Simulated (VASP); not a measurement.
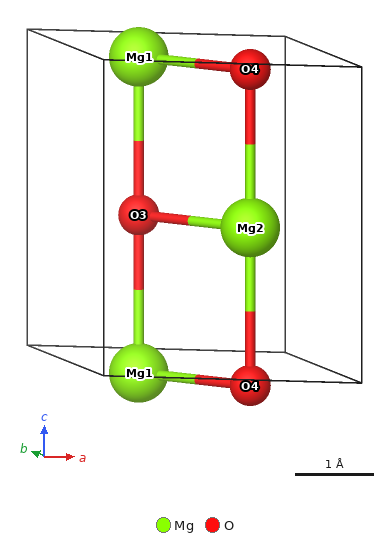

The input geometry (ball-and-stick view of the cell of the calculation, seen slightly off an axis; atoms are numbered from 1 in the order of the input). Near neighbours in the crystal (not all of them lie inside the picture): Mg has 5 O at 1.98 to 2.06 Å; O has 5 Mg at 1.98 to 2.06 Å.

**MgO: Born-charge calculation (part 1 of 2)**

System: MgO (4 atoms in the cell).
Method: Kohn-Sham DFT of a periodic cell, LDA, VASP PAW LDA potentials, recommended, no spin polarisation (VASP 6.6.1).

The structure derives from a Materials Project entry.

### OSZICAR
```
N       E                     dE             d eps       ncg     rms          rms(c)
DAV:   1     0.494795106239E+02    0.49480E+02   -0.65483E+03  2440   0.873E+02
DAV:   2    -0.271504467836E+02   -0.76630E+02   -0.71143E+02  3248   0.212E+02
DAV:   3    -0.304790736054E+02   -0.33286E+01   -0.33177E+01  3092   0.477E+01
DAV:   4    -0.304953699677E+02   -0.16296E-01   -0.16295E-01  2684   0.384E+00
DAV:   5    -0.304954774200E+02   -0.10745E-03   -0.10745E-03  3064   0.301E-01    0.105E+01
DAV:   6    -0.268473032717E+02    0.36482E+01   -0.13010E+01  2776   0.295E+01    0.354E+00
DAV:   7    -0.267270836821E+02    0.12022E+00   -0.18832E-01  2668   0.400E+00    0.209E+00
DAV:   8    -0.266552851002E+02    0.71799E-01   -0.88597E-02  2804   0.360E+00    0.338E-01
DAV:   9    -0.266542352084E+02    0.10499E-02   -0.13431E-02  2948   0.102E+00    0.144E-01
DAV:  10    -0.266540008663E+02    0.23434E-03   -0.16485E-03  2744   0.357E-01    0.141E-02
[... 121 further cycles ...]
RMM:   3    -0.367069673886E+00   -0.10580E-02   -0.89138E-04  5047   0.214E-01    0.770E-02
RMM:   4    -0.368948966861E+00   -0.18793E-02   -0.10166E-03  5260   0.211E-01    0.156E-02
RMM:   5    -0.368842965590E+00    0.10600E-03   -0.28929E-05  5531   0.417E-02    0.312E-03
RMM:   6    -0.368944447093E+00   -0.10148E-03   -0.16129E-06  5657   0.940E-03    0.626E-04
RMM:   7    -0.368943897230E+00    0.54986E-06    0.12508E-06  6012   0.168E-03    0.136E-04
RMM:   8    -0.368942732729E+00    0.11645E-05    0.14043E-07  5790   0.249E-04    0.585E-05
RMM:   9    -0.368943367624E+00   -0.63490E-06    0.29263E-08  5827   0.917E-05    0.456E-06
RMM:  10    -0.368943324538E+00    0.43086E-07    0.16064E-08  6099   0.239E-05    0.217E-06
RMM:  11    -0.368943309866E+00    0.14672E-07   -0.63485E-09  6092   0.188E-05    0.602E-07
RMM:  12    -0.368943312781E+00   -0.29144E-08   -0.52645E-09  4990   0.148E-05    0.124E-07
 Linear response finished
```

### Parts of OUTCAR
```
SYSTEM = MgO
   PREC = Accurate
   ENCUT = 350
   EDIFF = 1E-8
   ISMEAR = 0
   LREAL = .False.
   LASPH = .True.
   NELM = 60
   ISIF = 2
   LEPSILON = .True.
   IBRION = 8
   NSW = 1

 ion  position               nearest neighbor table
   1  0.333  0.667  0.952-   4 1.98   4 1.98   4 1.98   3 2.06   3 2.06   2 2.86   2 2.86   2 2.86
                             2 2.86   2 2.86   2 2.86
   2  0.667  0.333  0.452-   3 1.98   3 1.98   3 1.98   4 2.06   4 2.06   1 2.86   1 2.86   1 2.86
                             1 2.86   1 2.86   1 2.86
   3  0.333  0.667  0.452-   2 1.98   2 1.98   2 1.98   1 2.06   1 2.06
   4  0.667  0.333  0.952-   1 1.98   1 1.98   1 1.98   2 2.06   2 2.06

  LATTYP: Found a hexagonal cell.
 ALAT       =     3.4343300000
 C/A-ratio  =     1.2009358448

  Lattice vectors:

 A1 = (   3.4343300000,   0.0000000000,   0.0000000000)
 A2 = (  -1.7171700000,   2.9742200000,   0.0000000000)
 A3 = (   0.0000000000,   0.0000000000,   4.1244100000)

Analysis of symmetry for initial positions (statically):
=====================================================================
 Subroutine PRICEL returns:
 Original cell was already a primitive cell.

 Routine SETGRP: Setting up the symmetry group for a
 hexagonal supercell.

 Subroutine GETGRP returns: Found  4 space group operations
 (whereof  2 operations were pure point group operations)
 out of a pool of 24 trial point group operations.

The static configuration has the point symmetry C_1h.
 The point group associated with its full space group is C_2v.

Analysis of symmetry for dynamics (positions and initial velocities):
=====================================================================
 Subroutine PRICEL returns:
 Original cell was already a primitive cell.

 Routine SETGRP: Setting up the symmetry group for a
 hexagonal supercell.

 Subroutine GETGRP returns: Found  4 space group operations
 (whereof  2 operations were pure point group operations)
 out of a pool of 24 trial point group operations.

The dynamic configuration has the point symmetry C_1h.
 The point group associated with its full space group is C_2v.

 Subroutine INISYM returns: Found  4 space group operations
 (whereof  2 operations are pure point group operations),
 and found     1 'primitive' translations

----------------------------------------------------------------------------------------

                                     Primitive cell

  volume of cell :      42.1286

  direct lattice vectors                    reciprocal lattice vectors
     3.434330000  0.000000000  0.000000000     0.291177610  0.168111793  0.000000000
    -1.717170000  2.974220000  0.000000000     0.000000000  0.336222606  0.000000000
     0.000000000  0.000000000  4.124410000     0.000000000  0.000000000  0.242458921

  length of vectors
     3.434330000  3.434335076  4.124410000     0.336223103  0.336222606  0.242458921

  position of ions in fractional coordinates (direct lattice)
     0.333330000  0.666670000  0.952260000
     0.666670000  0.333330000  0.452260000
     0.333330000  0.666670000  0.452340000
     0.666670000  0.333330000  0.952340000

  ion indices of the primitive-cell ions
   primitive index   ion index
                 1           1
                 2           2
                 3           3
                 4           4

----------------------------------------------------------------------------------------

 KPOINTS: regular mesh

Automatic generation of k-mesh.
 Grid dimensions read from file:
 generate k-points for:    9    9    6

 Generating k-lattice:

  Cartesian coordinates                     Fractional coordinates (reciprocal lattice)
     0.032353068  0.018679088  0.000000000     0.111111111  0.000000000  0.000000000
     0.000000000  0.037358067  0.000000000     0.000000000  0.111111111  0.000000000
     0.000000000  0.000000000  0.040409820     0.000000000  0.000000000  0.166666667

  Length of vectors
     0.037358123  0.037358067  0.040409820

  Shift w.r.t. Gamma in fractional coordinates (k-lattice)
     0.000000000  0.000000000  0.000000000

 Subroutine IBZKPT returns following result:
 ===========================================

 Found    100 irreducible k-points:

 Following reciprocal coordinates:
            Coordinates               Weight
  0.000000  0.000000  0.000000      1.000000
  0.111111 -0.000000  0.000000      4.000000
 -0.111111  0.111111  0.000000      2.000000
  0.222222 -0.000000  0.000000      4.000000
 -0.222222  0.222222  0.000000      2.000000
  0.333333  0.000000  0.000000      4.000000
 -0.333333  0.333333  0.000000      2.000000
  0.444444 -0.000000  0.000000      4.000000
 -0.444444  0.444444  0.000000      2.000000
  0.111111  0.111111  0.000000      2.000000
 -0.111111  0.222222  0.000000      4.000000
  0.222222  0.111111  0.000000      4.000000
 -0.111111  0.333333  0.000000      4.000000
 -0.333333  0.222222  0.000000      4.000000
  0.333333  0.111111  0.000000      4.000000
 -0.111111  0.444444  0.000000      4.000000
 -0.444444  0.333333  0.000000      4.000000
  0.444444  0.111111  0.000000      4.000000
  0.444444  0.444444  0.000000      2.000000
  0.222222  0.222222  0.000000      2.000000
 -0.222222  0.444444  0.000000      4.000000
  0.333333  0.222222  0.000000      4.000000
 -0.222222 -0.444444  0.000000      4.000000
  0.444444  0.333333  0.000000      4.000000
 [... further k-points ...]
   k-points           NKPTS =    100   k-points in BZ     NKDIM =    100   number of bands    NBANDS=     12
   number of dos      NEDOS =    301   number of ions     NIONS =      4
   total plane-waves  NPLWV =  16128
   dimension x,y,z NGX =    24 NGY =   24 NGZ =   28
   dimension x,y,z NGXF=    48 NGYF=   48 NGZF=   56
   ions per type =               2   2
   NGX,Y,Z   is equivalent  to a cutoff of  11.62, 11.62, 11.29 a.u.
   NGXF,Y,Z  is equivalent  to a cutoff of  23.24, 23.24, 22.57 a.u.
 SYSTEM =  MgO
   PREC   = accura    normal or accurate (medium, high low for compatibility)
   ISTART =      0    job   : 0-new  1-cont  2-samecut
   ICHARG =      2    charge: 1-file 2-atom 10-const
   ISPIN  =      1    spin polarized calculation?
   LNONCOLLINEAR =      F non collinear calculations
   LSORBIT =      F    spin-orbit coupling
   LASPH  =      T    aspherical Exc in radial PAW
   ENCUT  =  350.0 eV  25.72 Ry    5.07 a.u.   5.24  5.24  6.29*2*pi/ulx,y,z
   NELM   =     60;   NELMIN=  2; NELMDL= -5     # of ELM steps
   EDIFF  = 0.1E-07   stopping-criterion for ELM
   LREAL  =      F    real-space projection
   EDIFFG = 0.1E-06   stopping-criterion for IOM
   NSW    =      1    number of steps for IOM
   IBRION =      8    ionic relax: 0-MD 1-quasi-New 2-CG
   NFREE  =      0    steps in history (QN), initial steepest desc. (CG)
   ISIF   =      2    stress and relaxation
   ISYM   =      2    0-nonsym 1-usesym 2-fastsym
   POTIM  = 0.5000    time-step for ionic-motion
   TEBEG  =    0.0;   TEEND  =   0.0 temperature during run
   PSTRESS=    0.0 pullay stress
   NELECT =      16.0000    total number of electrons
   NUPDOWN=      -1.0000    fix difference up-down
   EMIN   =  10.00;   EMAX   =-10.00  energy-range for DOS
   EFERMI =   0.00;   METHOD = LEGACY
   ISMEAR =     0;   SIGMA  =   0.02  broadening in eV -4-tet -1-fermi 0-gaus
   EFERMI_NEDOS =   21; number of points for ismear=-14 and -15
   IALGO  =     38    algorithm
   IMIX   =      4    mixing-type and parameters
     AMIX     =   0.40;   BMIX     =  1.00
     AMIX_MAG =   1.60;   BMIX_MAG =  1.00
  volume/ion in A,a.u.               =      10.53        71.07
  Fermi-wavevector in a.u.,A,eV,Ry     =   1.185557  2.240378 19.123612  1.405546
  Thomas-Fermi vector in A             =   2.321748
   LORBIT       =      0    0 simple, 1 ext, 2 COOP (PROOUT), +10 PAW based schemes
   GGA     = CA    functional components
   LHFCALC =     F    Hartree Fock is set to
   AEXX    =    0.0000 exact exchange contribution
   IVDW    =     0    specifies the selected vdW correction
   LEPSILON=     T    determine dielectric tensor
   LRPA    =     F    only Hartree local field effects (RPA)
 non-spin polarized calculation
 Gauss-broadening in eV      SIGMA  =   0.02
  energy-cutoff  :      350.00
  volume of cell :       42.13
 maximum number of plane-waves:       636
 NGX is ok and might be reduce to    24
   NGX = 11   NGY = 11   NGZ = 13

--------------------------------------- Ionic step        1  -------------------------------------------

 number of electron      15.9999991 magnetization

 E-fermi :   2.0596     XC(G=0): -10.7958     alpha+bet :-11.6696

 val. band max:        1.9427828654   @ k =   0.0000   0.0000   0.0000
 cond. band min:       5.5124153809   @ k =   0.0000   0.0000   0.0000
 fundamental gap:      3.5696325156
 Fermi energy:         2.0596228767

 k-point     1 :       0.0000    0.0000    0.0000
  band No.  band energies     occupation
      1     -14.9258      2.00000
      2     -13.3412      2.00000
      3      -1.9176      2.00000
      4       0.1247      2.00000
      5       0.1248      2.00000
      6       1.0827      2.00000
      7       1.0827      2.00000
      8       1.9428      2.00000
      9       5.5124      0.00000
     10      11.5607      0.00000
     11      14.4169      0.00000
     12      14.5521      0.00000

 k-point     2 :       0.1111   -0.0000    0.0000
  band No.  band energies     occupation
      1     -14.8595      2.00000
      2     -13.3569      2.00000
      3      -1.8196      2.00000
      4      -0.1083      2.00000
      5       0.0156      2.00000
      6       0.7570      2.00000
      7       1.1371      2.00000
      8       1.8335      2.00000
      9       6.0506      0.00000
     10      11.8905      0.00000
     11      13.8485      0.00000
     12      14.1403      0.00000

 k-point     3 :      -0.1111    0.1111    0.0000
  band No.  band energies     occupation
      1     -14.8595      2.00000
      2     -13.3569      2.00000
      3      -1.8196      2.00000
      4      -0.1082      2.00000
      5       0.0155      2.00000
      6       0.7570      2.00000
      7       1.1371      2.00000
      8       1.8335      2.00000
      9       6.0507      0.00000
     10      11.8905      0.00000
     11      13.8486      0.00000
     12      14.1402      0.00000

 k-point     4 :       0.2222   -0.0000    0.0000
  band No.  band energies     occupation
      1     -14.6669      2.00000
      2     -13.3982      2.00000
      3      -1.5285      2.00000
      4      -0.7099      2.00000
      5      -0.2016      2.00000
      6       0.3241      2.00000
      7       1.2502      2.00000
      8       1.5370      2.00000
      9       7.1961      0.00000
     10      12.3729      0.00000
     11      13.1044      0.00000
     12      13.3113      0.00000

 k-point     5 :      -0.2222    0.2222    0.0000
  band No.  band energies     occupation
      1     -14.6670      2.00000
      2     -13.3982      2.00000
      3      -1.5285      2.00000
      4      -0.7099      2.00000
      5      -0.2017      2.00000
      6       0.3242      2.00000
      7       1.2502      2.00000
      8       1.5370      2.00000
      9       7.1962      0.00000
     10      12.3730      0.00000
     11      13.1045      0.00000
     12      13.3111      0.00000

 [... the levels of 18 k-points are left out ...]

 k-point    24 :       0.4444    0.3333    0.0000
  band No.  band energies     occupation
      1     -14.0423      2.00000
      2     -13.6849      2.00000
      3      -1.8505      2.00000
      4      -0.5543      2.00000
      5      -0.4092      2.00000
      6      -0.1152      2.00000
      7       0.4206      2.00000
      8       1.0900      2.00000
      9       9.1101      0.00000
     10      11.0811      0.00000
     11      12.2213      0.00000
     12      13.9777      0.00000

 [... further k-points ...]

  FORCE on cell =-STRESS in cart. coord.  units (eV):
  Direction    XX          YY          ZZ          XY          YZ          ZX
  --------------------------------------------------------------------------------------
  -------------------------------------------------------------------------------------
  Total       -3.5200204     -3.5192522     -3.5155264      0.0006772      0.0000000      0.0000000
  in kB     -133.8686286   -133.8394160   -133.6977213      0.0257557      0.0000000      0.0000000
  external PRESSURE =    -133.8019220 kB  Pullay stress =       0.0000000 kB

 VOLUME and BASIS-vectors are now :
 -----------------------------------------------------------------------------
  energy-cutoff  :      350.00
  volume of cell :       42.13
      direct lattice vectors                 reciprocal lattice vectors
     3.434330000  0.000000000  0.000000000     0.291177610  0.168111793  0.000000000
    -1.717170000  2.974220000  0.000000000     0.000000000  0.336222606  0.000000000
     0.000000000  0.000000000  4.124410000     0.000000000  0.000000000  0.242458921

 POSITION                                       TOTAL-FORCE (eV/Angst)
 -----------------------------------------------------------------------------------
     -0.00002      1.98282      3.92751         0.000346     -0.000200      0.001975
      1.71718      0.99140      1.86531        -0.000346      0.000200      0.001975
     -0.00002      1.98282      1.86564         0.000365     -0.000211     -0.001975
      1.71718      0.99140      3.92784        -0.000365      0.000211     -0.001975
```

Time and hardware: the VASP run behind this (4 atoms in its input) needed 5 min of wall time on one MPI rank of AMD EPYC 9R45 (Zen 5). Command: `mpirun -np 1 vasp_std > vasp.out`. The host was shared with other jobs, which can slow a run.
